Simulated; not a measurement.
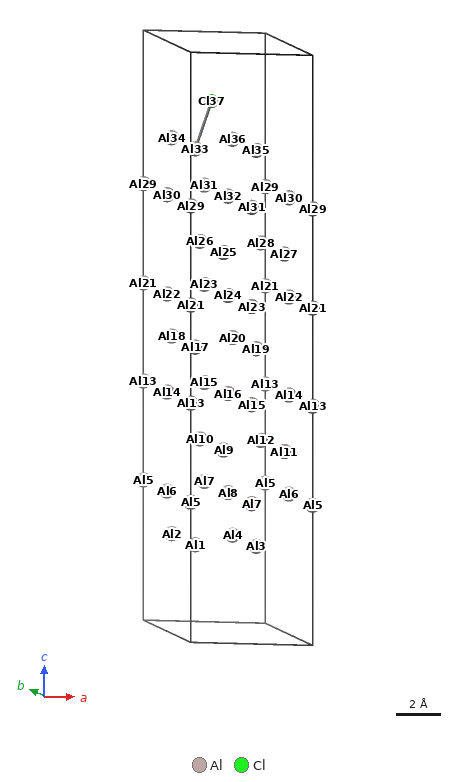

Figure 1. The starting structure (ball-and-stick view of the cell of the calculation, with the vacuum cut short, seen slightly off an axis; atoms are numbered from 1 in the order of the input). An atom can appear more than once, as a periodic image.

**Run report: Al$_{36}$Cl, geometry relaxation (part 1 of 3)**

The run: geometry relaxation of Al$_{36}$Cl (slab, 37 atoms in the cell). Method and program: DFT PBE, scalar-relativistic, plane waves, PAW, PAW set soft_1, no spin polarisation.

The structure derives from a Materials Project entry. The input holds or restrains some coordinates. Forces given for the steps count only the free coordinates. Figures and captions count atoms from 1; the log counts them from 0 in places.

The input
```yaml
crystal:
  lattice:
    - [5.7070863106, 0.0, 0.0]
    - [-2.8535431553, 4.9424817266, 0.0]
    - [0.0, 0.0, 34.2605581542]
  atoms:
    - { symbol: Al, position: [0.1666666667, 0.3333333333, 0.1167523302] }
    - { symbol: Al, position: [0.1666666667, 0.8333333333, 0.1167523302] }
    - { symbol: Al, position: [0.6666666667, 0.3333333333, 0.1167523302] }
    - { symbol: Al, position: [0.6666666667, 0.8333333333, 0.1167523302] }
    - { symbol: Al, position: [0.0, 0.0, 0.1852090271] }
    - { symbol: Al, position: [0.0, 0.5, 0.1852090271] }
    - { symbol: Al, position: [0.5, 0.0, 0.1852090271] }
    - { symbol: Al, position: [0.5, 0.5, 0.1852090271] }
    - { symbol: Al, position: [0.3333333333, 0.1666666667, 0.253665724] }
    - { symbol: Al, position: [0.3333333333, 0.6666666667, 0.253665724] }
    - { symbol: Al, position: [0.8333333333, 0.1666666667, 0.253665724] }
    - { symbol: Al, position: [0.8333333333, 0.6666666667, 0.253665724] }
    - { symbol: Al, position: [0.0, 0.0, 0.3221224208] }
    - { symbol: Al, position: [0.0, 0.5, 0.3221224208] }
    - { symbol: Al, position: [0.5, 0.0, 0.3221224208] }
    - { symbol: Al, position: [0.5, 0.5, 0.3221224208] }
    - { symbol: Al, position: [0.1666666667, 0.3333333333, 0.3899858402] }
    - { symbol: Al, position: [0.1666666667, 0.8333333333, 0.3899858402] }
    - { symbol: Al, position: [0.6666666667, 0.3333333333, 0.3899858402] }
    - { symbol: Al, position: [0.6666666667, 0.8333333333, 0.3899858402] }
    - { symbol: Al, position: [0.0, 0.0, 0.457816855] }
    - { symbol: Al, position: [0.0, 0.5, 0.457816855] }
    - { symbol: Al, position: [0.5, 0.0, 0.457816855] }
    - { symbol: Al, position: [0.5, 0.5, 0.457816855] }
    - { symbol: Al, position: [0.3333333333, 0.1666666667, 0.5268325028] }
    - { symbol: Al, position: [0.3333333333, 0.6666666667, 0.5268325028] }
    - { symbol: Al, position: [0.8333333333, 0.1666666667, 0.5268325028] }
    - { symbol: Al, position: [0.8333333333, 0.6666666667, 0.5268325028] }
    - { symbol: Al, position: [0.0, 0.0, 0.5950901717] }
    - { symbol: Al, position: [0.0, 0.5, 0.5950901717] }
    - { symbol: Al, position: [0.5, 0.0, 0.5950901717] }
    - { symbol: Al, position: [0.5, 0.5, 0.5950901717] }
    - { symbol: Al, position: [0.1666666667, 0.3333333333, 0.6643370505] }
    - { symbol: Al, position: [0.1666666667, 0.8333333333, 0.6643370505] }
    - { symbol: Al, position: [0.6666666667, 0.3333333333, 0.6643370505] }
    - { symbol: Al, position: [0.6666666667, 0.8333333333, 0.6643370505] }
    - { symbol: Cl, position: [0.3333333333, 0.4166666667, 0.7285236741] }
basis:
  ecutwfc: 420
kpoints:
  mp_grid: { grid: [6, 6, 1] }
hamiltonian:
  xc: pbe
  pseudopotentials: { kind: paw, paw: { folder: soft_1 } }
scf:
  occupations: { method: gaussian, width: 0.1 }
output:
  forces: true
  eigenvalues: true
  write_density: true
  write_potential: true
  elf: true
  volumetric_format: npy
relax:
  adjacent_minimum: "off"
  f_tol: 0.025
  max_steps: 16
  constraints:
    - { sites: [0, 1, 2, 3, 4, 5, 6, 7, 8, 9, 10, 11, 12, 13, 14, 15, 16, 17, 18, 19, 20, 21, 22, 23, 24, 25, 26, 27, 28, 29, 30, 31, 32, 33, 34, 35] }
    - { sites: [36], fix: xy }
efield:
  axis: 3
  dipole_correction: true
  ramp_width: 0.04
```

Hardware: 4 threads of AMD EPYC (Zen 5), 32 GiB of memory available, shared host.

Run as:
```bash
dft run input.yaml --threads 4 --pin off --max-ram 12288MiB --backend cpu --events-out ev --progress --plain --runs-dir out
```

What the program printed
```
Engine: dft, x86_64-unknown-linux-gnu
Pseudopotentials: kind: paw
Pseudopotential: Al, paw, valence charge 3, recommended cutoff 420 eV (normal), [file]
Pseudopotential: Cl, paw, valence charge 7, recommended cutoff 420 eV (normal), [file]
Functional definition: PBE
  parameter kappa = 0.804
  parameter beta = 0.06672455060314922
  exchange = pbe_x(kappa = kappa, mu = beta*pi^2/3)
  correlation = pbe_c(beta = beta)
Crystal: 37 atoms, lattice volume = 966.393 Å³
Basis set: ecut = 420 eV, 18979 PW (Γ), exchange–correlation on 80×80×480 points (8 copies of the dense FFT grid, shifted against one another)
Bands: 95, of which v1, the nominal top of the filled ones, is band 58 counted from 1 (57 counted from 0)
Symmetry: 2 space group operations
Space group: Cm (ITA 8), of the structure as read, at distance tolerance 9.9e-5 Å
k-points: 13 of 36 (time reversal used)
Non-local potential: Al, projectors of the file, l = 0: 2, l = 1: 2, l = 2: 1
Non-local potential: Cl, projectors of the file, l = 0: 2, l = 1: 2, l = 2: 1
PAW form: soft (Blöchl's): semilocal exchange-correlation on the pseudo side does not see the compensation charge
PAW one-centre angular grid: Al, 110 points (default); XC on 64 Gauss nodes
PAW one-centre angular grid: Cl, 110 points (default); XC on 64 Gauss nodes
Initial density: superposition of atomic densities (neutral atoms: chi_scale 0, normalization atom)
Initial wavefunctions: pseudopotential atomic-orbital guess
Functional: x = pbe(κ = 0.804, μ = 0.2195149727645171), c = pbe(β = 0.06672455060314922)
SCF iter   1: F=—  HF=-20431.324619 eV  |F-HF|=—  |Δ(HF+E_count)|=         —  Δρ=2.02e-2  dr2=4.48e1  ethr=3.10e-3  p=-0.000 e·Å  D=-2.98e-9 V/Å  ΔV_dip=0.00 eV  dr2_dipole=1.98e-1  V_vac-E_F(+/−)=6.86/6.86 eV  ⟨swp⟩=7.8  Hψ=7243  notcnv=0  defer=41
efield: sawtooth ramp at fractional position 0.9026 (placed from the atoms, in the widest stretch of the axis that holds none; the zero of the levels goes with the place), width 0.0400; the density the first Hamiltonian is built on has a dipole p = -0.000 e·Å; the dipole correction subtracts the counter field D = -2.98e-9 V/Å, which shifts the + side's vacuum level by +0.00 eV against the − side's; the planar-averaged density in the ramp window peaks in size at 2.1e-5 e/Å³
preconditioner: auto → LDOS  [metal: Δε(μ)=0.030 eV  Ē_g=6.806 eV  σ=0.100 eV  W_gap=0.17  n_scr=110 (ndim 8)  ℏωp=12.8 eV  f_vac=0.287  D(μ)=15.00/eV (n_scr^D=84)  β→1.0]
SCF iter   2: F=—  HF=-20428.632986 eV  |F-HF|=—  |Δ(HF+E_count)|=    2.69e0  Δρ=8.80e-3  dr2=8.24e0  ethr=3.10e-3  p=-0.207 e·Å  D=-3.87e-2 V/Å  ΔV_dip=1.33 eV  dr2_dipole=3.11e-1  V_vac-E_F(+/−)=4.47/3.15 eV  ⟨swp⟩=3.3  Hψ=2452  notcnv=0  defer=364
SCF iter   3: F=—  HF=-20428.163232 eV  |F-HF|=—  |Δ(HF+E_count)|=   4.70e-1  Δρ=2.25e-3  dr2=1.57e-1  ethr=3.10e-3  p=-0.182 e·Å  D=-3.40e-2 V/Å  ΔV_dip=1.16 eV  dr2_dipole=8.92e-3  V_vac-E_F(+/−)=5.49/4.33 eV  ⟨swp⟩=2.9  Hψ=1775  notcnv=0  defer=364
SCF iter   4: F=—  HF=-20428.137099 eV  |F-HF|=—  |Δ(HF+E_count)|=   2.61e-2  Δρ=7.27e-4  dr2=2.72e-2  ethr=1.37e-4  p=-0.182 e·Å  D=-3.40e-2 V/Å  ΔV_dip=1.17 eV  dr2_dipole=1.35e-2  V_vac-E_F(+/−)=5.26/4.09 eV  ⟨swp⟩=2.7  Hψ=2067  notcnv=0  defer=360
SCF iter   5: F=—  HF=-20428.136214 eV  |F-HF|=—  |Δ(HF+E_count)|=   8.84e-4  Δρ=2.20e-4  dr2=1.99e-3  ethr=2.37e-5  p=-0.187 e·Å  D=-3.50e-2 V/Å  ΔV_dip=1.20 eV  dr2_dipole=3.59e-4  V_vac-E_F(+/−)=5.28/4.08 eV  ⟨swp⟩=2.0  Hψ=1536  notcnv=0  defer=360
SCF iter   6: F=—  HF=-20428.136328 eV  |F-HF|=—  |Δ(HF+E_count)|=   1.13e-4  Δρ=3.87e-5  dr2=4.13e-5  ethr=1.73e-6  p=-0.185 e·Å  D=-3.46e-2 V/Å  ΔV_dip=1.18 eV  dr2_dipole=2.24e-5  V_vac-E_F(+/−)=5.27/4.08 eV  ⟨swp⟩=2.0  Hψ=1759  notcnv=0  defer=360
SCF iter   7: F=-20428.136335 eV  HF=-20428.136334 eV  |F-HF|=8.39e-7  |Δ(HF+E_count)|=   6.37e-6  Δρ=1.63e-5  dr2=4.16e-6  ethr=1.36e-8  p=-0.185 e·Å  D=-3.47e-2 V/Å  ΔV_dip=1.19 eV  dr2_dipole=1.03e-6  V_vac-E_F(+/−)=5.27/4.08 eV  ⟨swp⟩=45.0  Hψ=17062  notcnv=0
SCF 1 converged in 7 iterations: F = -20428.136335 eV  dr2 = 4.16e-6
  Residual-converged pass: ⟨swp⟩=1.1  Hψ=1288  notcnv=0  max |occ|·‖R‖ = 7.0e-9 eV (tolerance 1.0e-8 eV)  dr2=4.16e-6  dr2_onsite=3.60e-8  max |Δocc| = 1.3e-10
  greatest PAW one-centre occupation: 0.908 electrons in one spin orbital (limit 2), on the Cl atom at site 36 (counted from 0), in its partial waves of l = 0
relax step   1: F+E_penalty+E_count = -20428.13633497 eV  Δ(F+E_penalty+E_count) = +0.000e0 eV  max|allowed force component| = 2.514e-1 eV/Å  Δτ_max = 0.0000 Å  (7 SCF iters, dr2 threshold 1.56e-5 eV, accepted)
Initial density: handed on by an earlier stage of this run
Initial wavefunctions: those handed on with the density
iter 1 solved again at ethr=6.58e-6 eV; its pass at ethr=3.10e-3 eV (dr2=7.57e-3 eV) is discarded
SCF iter   1: F=—  HF=-20428.141450 eV  |F-HF|=—  |Δ(HF+E_count)|=         —  Δρ=3.31e-4  dr2=7.67e-3  ethr=6.58e-6  p=-0.185 e·Å  D=-3.47e-2 V/Å  ΔV_dip=1.19 eV  dr2_dipole=7.20e-3  V_vac-E_F(+/−)=5.27/4.08 eV  ⟨swp⟩=1.2  Hψ=2966  notcnv=0  defer=31
efield: sawtooth ramp at fractional position 0.9026 (handed on by an earlier solve), width 0.0400; the density the first Hamiltonian is built on has a dipole p = -0.185 e·Å; the dipole correction subtracts the counter field D = -3.47e-2 V/Å, which shifts the + side's vacuum level by +1.19 eV against the − side's; the planar-averaged density in the ramp window peaks in size at 6.1e-6 e/Å³
preconditioner: auto → LDOS  [metal: Δε(μ)=0.010 eV  Ē_g=6.552 eV  σ=0.100 eV  W_gap=0.06  n_scr=110 (ndim 8)  ℏωp=12.7 eV  f_vac=0.299  D(μ)=15.03/eV (n_scr^D=84)  β→1.0]
SCF iter   2: F=—  HF=-20428.140809 eV  |F-HF|=—  |Δ(HF+E_count)|=   6.42e-4  Δρ=2.34e-4  dr2=1.03e-3  ethr=6.58e-6  p=-0.171 e·Å  D=-3.20e-2 V/Å  ΔV_dip=1.10 eV  dr2_dipole=6.35e-5  V_vac-E_F(+/−)=5.18/4.08 eV  ⟨swp⟩=2.0  Hψ=1629  notcnv=0  defer=31
SCF iter   3: F=—  HF=-20428.140615 eV  |F-HF|=—  |Δ(HF+E_count)|=   1.94e-4  Δρ=9.75e-5  dr2=1.91e-4  ethr=8.91e-7  p=-0.175 e·Å  D=-3.28e-2 V/Å  ΔV_dip=1.12 eV  dr2_dipole=3.95e-9  V_vac-E_F(+/−)=5.20/4.08 eV  ⟨swp⟩=3.0  Hψ=1883  notcnv=0  defer=31
SCF iter   4: F=—  HF=-20428.140562 eV  |F-HF|=—  |Δ(HF+E_count)|=   5.22e-5  Δρ=1.24e-5  dr2=8.56e-6  ethr=1.66e-7  p=-0.174 e·Å  D=-3.25e-2 V/Å  ΔV_dip=1.11 eV  dr2_dipole=3.62e-6  V_vac-E_F(+/−)=5.19/4.08 eV  ⟨swp⟩=2.2  Hψ=1639  notcnv=0  defer=31
SCF iter   5: F=-20428.140562 eV  HF=-20428.140562 eV  |F-HF|=4.47e-7  |Δ(HF+E_count)|=   1.98e-7  Δρ=4.61e-6  dr2=6.56e-7  ethr=3.44e-9  p=-0.174 e·Å  D=-3.25e-2 V/Å  ΔV_dip=1.11 eV  dr2_dipole=1.18e-7  V_vac-E_F(+/−)=5.19/4.08 eV  ⟨swp⟩=30.4  Hψ=13451  notcnv=0
SCF 2 converged in 5 iterations: F = -20428.140562 eV  dr2 = 6.56e-7
relax step   2: F+E_penalty+E_count = -20428.14056204 eV  Δ(F+E_penalty+E_count) = -4.227e-3 eV  max|allowed force component| = 9.075e-2 eV/Å  Δτ_max = 0.0246 Å  (5 SCF iters, dr2 threshold 3.95e-6 eV, accepted)
SCF iter   1: F=—  HF=-20428.141295 eV  |F-HF|=—  |Δ(HF+E_count)|=         —  Δρ=1.74e-4  dr2=2.22e-3  ethr=1.96e-5  p=-0.174 e·Å  D=-3.25e-2 V/Å  ΔV_dip=1.11 eV  dr2_dipole=2.15e-3  V_vac-E_F(+/−)=5.19/4.08 eV  ⟨swp⟩=1.8  Hψ=1580  notcnv=0  defer=6
efield: sawtooth ramp at fractional position 0.9026 (handed on by an earlier solve), width 0.0400; the density the first Hamiltonian is built on has a dipole p = -0.174 e·Å; the dipole correction subtracts the counter field D = -3.25e-2 V/Å, which shifts the + side's vacuum level by +1.11 eV against the − side's; the planar-averaged density in the ramp window peaks in size at 6.2e-6 e/Å³
preconditioner: auto → LDOS  [metal: Δε(μ)=0.010 eV  Ē_g=6.556 eV  σ=0.100 eV  W_gap=0.06  n_scr=110 (ndim 8)  ℏωp=12.7 eV  f_vac=0.299  D(μ)=15.05/eV (n_scr^D=84)  β→1.0]
SCF iter   2: F=—  HF=-20428.141175 eV  |F-HF|=—  |Δ(HF+E_count)|=   1.20e-4  Δρ=1.23e-4  dr2=2.84e-4  ethr=1.93e-6  p=-0.165 e·Å  D=-3.10e-2 V/Å  ΔV_dip=1.06 eV  dr2_dipole=2.48e-5  V_vac-E_F(+/−)=5.14/4.08 eV  ⟨swp⟩=2.0  Hψ=2179  notcnv=0  defer=6
SCF iter   3: F=—  HF=-20428.141107 eV  |F-HF|=—  |Δ(HF+E_count)|=   6.81e-5  Δρ=5.57e-5  dr2=5.84e-5  ethr=2.47e-7  p=-0.168 e·Å  D=-3.15e-2 V/Å  ΔV_dip=1.08 eV  dr2_dipole=2.02e-7  V_vac-E_F(+/−)=5.16/4.08 eV  ⟨swp⟩=3.0  Hψ=1818  notcnv=0  defer=6
SCF iter   4: F=—  HF=-20428.141155 eV  |F-HF|=—  |Δ(HF+E_count)|=   4.85e-5  Δρ=6.60e-6  dr2=2.55e-6  ethr=5.08e-8  p=-0.167 e·Å  D=-3.13e-2 V/Å  ΔV_dip=1.07 eV  dr2_dipole=1.40e-6  V_vac-E_F(+/−)=5.15/4.08 eV  ⟨swp⟩=2.6  Hψ=1746  notcnv=0  defer=6
SCF iter   5: F=—  HF=-20428.141156 eV  |F-HF|=—  |Δ(HF+E_count)|=   9.86e-8  Δρ=2.42e-6  dr2=1.60e-7  ethr=2.21e-9  p=-0.167 e·Å  D=-3.13e-2 V/Å  ΔV_dip=1.07 eV  dr2_dipole=1.46e-8  V_vac-E_F(+/−)=5.15/4.08 eV  ⟨swp⟩=2.0  Hψ=1516  notcnv=0  defer=6
SCF iter   6: F=-20428.141156 eV  HF=-20428.141156 eV  |F-HF|=4.87e-9  |Δ(HF+E_count)|=   3.85e-8  Δρ=5.01e-7  dr2=8.82e-9  ethr=8.70e-11  p=-0.167 e·Å  D=-3.13e-2 V/Å  ΔV_dip=1.07 eV  dr2_dipole=2.37e-9  V_vac-E_F(+/−)=5.15/4.08 eV  ⟨swp⟩=26.4  Hψ=11600  notcnv=0
SCF 3 converged in 6 iterations: F = -20428.141156 eV  dr2 = 8.82e-9
relax step   3: F+E_penalty+E_count = -20428.14115560 eV  Δ(F+E_penalty+E_count) = -5.936e-4 eV  max|allowed force component| = 2.104e-3 eV/Å  Δτ_max = 0.0133 Å  (6 SCF iters, accepted)
```

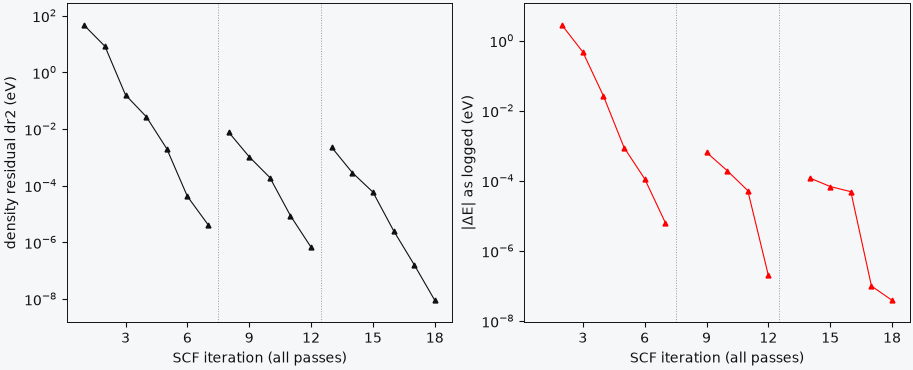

Figure 2. Convergence of the self-consistent field: density residual dr2 and size of the energy change against the SCF iteration. The dotted lines part the SCF passes of the relaxation: geometry steps, rejected trials and re-solves on a re-selected basis. The passes take 7, 5 and 6 iterations.

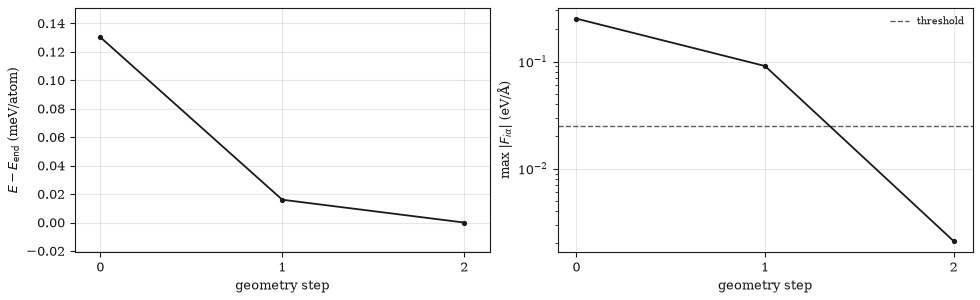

Figure 3. Progress of the restrained relaxation, step by step (the first geometry is step 0 here and step 1 in the log).

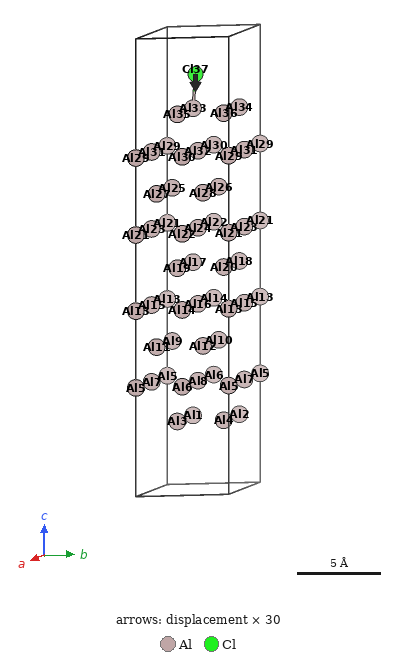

Figure 4. The starting structure with the displacements as black arrows, magnified 30 times (ball-and-stick view of the cell of the calculation, with the vacuum cut short, seen slightly off an axis). The energy falls by 0.1 meV per atom in 2 geometry steps. Largest force component: 0.25 eV/Å at the start, 0.0021 eV/Å at the end. The atom that moves furthest is Cl37 (0.038 Å). Al stays in place. The lattice vectors keep their values. Distances before and after: Al33–Cl37 2.348 → 2.313 Å. (Atoms are counted from 1 in the order of the input.)

```
WARN: The output density's exchange-correlation potential varies sharply where the density is thin. Do not read a vacuum level from v_tot or v_xc, or from such a field of the output density. On a cell that repeats whose density bears no net charge and no dipole along the vacuum's axis use v_es (v_loc + v_h of the components); under efield.dipole_correction with no amplitude use v_es + v_field, which holds any external_charges[].barrier, or the levels of the report's work_function block, which leave it out; under a non-zero efield.amplitude the vacuum is tilted and has no level; on a cell that repeats and bears such a dipole with no correction it is tilted too, and efield.dipole_correction with no amplitude gives each side of its ramp a level where efield: is served; in a cell that repeats whose density bears a net charge (total_charge, or a fill off its count) it is curved and has none; of a slab under crystal.periodic whose density bears no net charge use v_es, which has a level on each side, short of where the two are joined; of another it falls or rises all the way out and has none; of a slab beside external_charges read slab_vacuum_level instead, which it has where they leave it neutral. The grid or the basis barely resolves most such structure, and the values can differ between equally converged runs; as a rule a tighter scf.convergence.dr2_threshold does not remove it. Where the density itself ripples (under the LDA too) a higher basis.ecutwfc lessens it. The files hold the spikes' plane waves up to the density's cutoff. Files: v_tot_of_output_density and the like, and their columns of v_z.tsv (output.write_potential); v_xc_of_output_density and the like, and their columns of v_comp_z.tsv (output.write_potential_components). Measured: with its Gaussian average of σ = 0.25 Å subtracted twice, the exchange-correlation potential is over 0.1 eV at 252 of the grid points where the equally averaged density (valence and model cores) is under 1e-3 e/Å³, and 0.258 eV at the most among them, at an averaged density of 9.9e-4 e/Å³. The input density's (outcome.potential() and, of a run that writes arrays, v_tot and v_xc) is over 0.1 eV, so measured, at 249 points of its own thin density, 0.258 eV at the most. See output.write_potential in the manual, Limitations
SCF converged after 6 iterations
Free energy (F): -20428.141156 eV
Harris-Foulkes:  -20428.141156 eV  (|F-HF|=4.87e-9)
Internal energy: -20428.065956 eV  (E = F + TS)
E sigma→0 (E₀):  -20428.103556 eV
Entropy (-TS):   -0.075199 eV (-2.032 meV/atom)
Fermi energy:    3.318581 eV
Dipole field:    D = -0.031331 V/Å  (p = -0.167326 e·Å, saw-weighted, corrected)
Work function:   Φ+ = 5.1518 eV   Φ− = 4.0784 eV
Levels:          The Fermi level and band energies are counted from a zero that moves with the ramp; work functions are not
--- Per-component energies (eV) ---
  E_band       = -130.106607
  E_kinetic    = 948.590303
  E_local      = -28389.954079  (includes V_loc(G=0)·N_el)
  E_nonlocal   = 392.430266
  E_hartree    = 14101.815629
  E_xc         = -1455.755964
  E_vxc        = -1155.110564  (∫ρ·V_xc dr)
  E_paw        = -17557.040754  (= ΣΔE_a)
  E_vpaw       = -128.235878  (= ΣTr[D̂ρ^β])
  E_aug_tail   = 0.000036  (compensation charges beyond the density's cutoff)
  E_efield     = 0.002621  (sawtooth field / dipole correction)
  E_vefield    = -1.465025  (∫n·V_field dr)
  E_ewald      = 11531.845987
  E_smearing   = -0.075199  (= −TS)
  E_closure    = -0.000000  (closes the sum)
  Σ components = -20428.141156   (vs F -20428.141156, Δ=0.00e0)
```

Run time: the PBE relaxation behind this (37 atoms in its input) took 33 s on 4 threads of AMD EPYC 9R45 (Zen 5). The machine was shared, and the program was a development build.
